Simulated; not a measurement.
**MgF2: density, localisation and related maps**

Input

```
crystal:
  lattice:
    - [5.012339, 0.0, 0.0]
    - [0.0, 5.012339, 0.0]
    - [0.0, 0.0, 5.012339]
  atoms:
    - { symbol: Mg, position: [0.0, 0.5, 0.5] }
    - { symbol: Mg, position: [0.5, 0.5, 0.0] }
    - { symbol: Mg, position: [0.5, 0.0, 0.5] }
    - { symbol: Mg, position: [0.0, 0.0, 0.0] }
    - { symbol: F, position: [0.339927, 0.160073, 0.839927] }
    - { symbol: F, position: [0.160073, 0.839927, 0.339927] }
    - { symbol: F, position: [0.839927, 0.339927, 0.160073] }
    - { symbol: F, position: [0.660073, 0.660073, 0.660073] }
    - { symbol: F, position: [0.339927, 0.339927, 0.339927] }
    - { symbol: F, position: [0.160073, 0.660073, 0.839927] }
    - { symbol: F, position: [0.839927, 0.160073, 0.660073] }
    - { symbol: F, position: [0.660073, 0.839927, 0.160073] }
kpoints:
  mp_grid: { grid: [6, 6, 6] }
scf:
  occupations: { method: fermi_dirac, width: 0.01 }
hamiltonian:
  xc: r2scan
  pseudopotentials: { kind: paw }
output:
  forces: true
  stress: true
  populations: true
  efg: { quadrupole_moments_barn: { Mg: 0.1994 }, contact_densities: true }
  write_density: true
  write_potential: true
  elf: true
  volumetric_format: npy
```

Run with:

```sh
dft run input.yaml --threads 1 --pin off --max-ram 3072MiB --backend cpu --events-out ev --progress --plain --runs-dir out
```

Below, planes, directions and counts refer to the conventional cell (a = 5.01 Å, b = 5.01 Å, c = 5.01 Å, α = 90.00°, β = 90.00°, γ = 90.00°).

Space group Pa-3; a structure from a database of computed crystals, not necessarily the ambient phase; computed pressure about −5 GPa in this cell.

The calculation used DFT, r2SCAN, plane-wave PAW, default files, scalar-relativistic.

The density is the valence pseudo-density of a PAW calculation; it isn't the true density close to the nuclei.

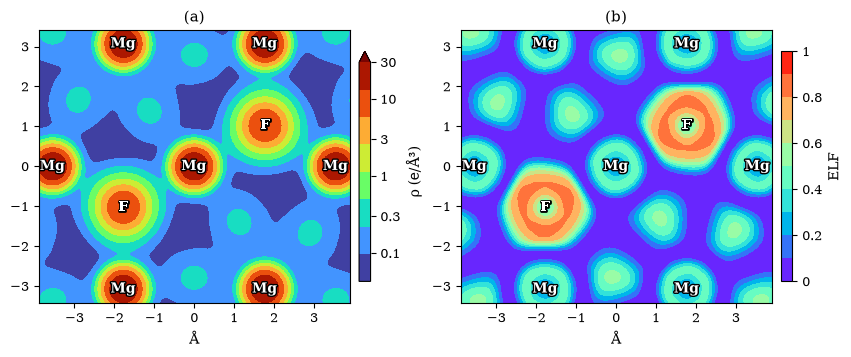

Figure 1. (a) valence charge density (pseudo); (b) electron localisation function on the (111) plane of the conventional cell.

> What do the fields say about this system?

- Atoms in the plane: Mg and F.
- Mg–F (2.05 Å): the density is about 0.3 e/Å³ at the midpoint; the ELF peaks at about 0.80 in the valence shell of F, 0.6 Å from its nucleus, and is about 0.25 at the midpoint (a closed-shell, largely ionic contact).
- Between the atoms the lowest density in this plane is 0.04 e/Å³.

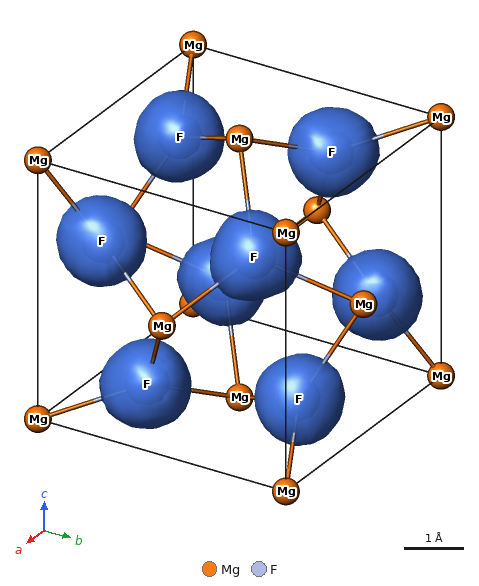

Figure 2. Isosurface of the electron localisation function at 0.75 (blue), seen at an oblique angle. Only the valence region is drawn (cores and ρ < 0.01 e/Å³ removed). Sticks mark near contacts.

> Where are the electrons localised?

The surface consists of eight regions wrapped around F (the valence shell of each), counted in one cell of 12 atoms. Regions shared between cells count once.

> Metal or insulator at this level of theory?

It is gapped, with a Kohn–Sham gap of 7.7 eV on the k-point mesh (the band edges may lie off the mesh, which would make the gap smaller).

Run time: the run behind this (12 atoms in its input) needed 29 s (wall time) on one thread of Arm Neoverse V2, with a peak memory of 0.7 GiB. The host was shared with other jobs. The program was a development build.
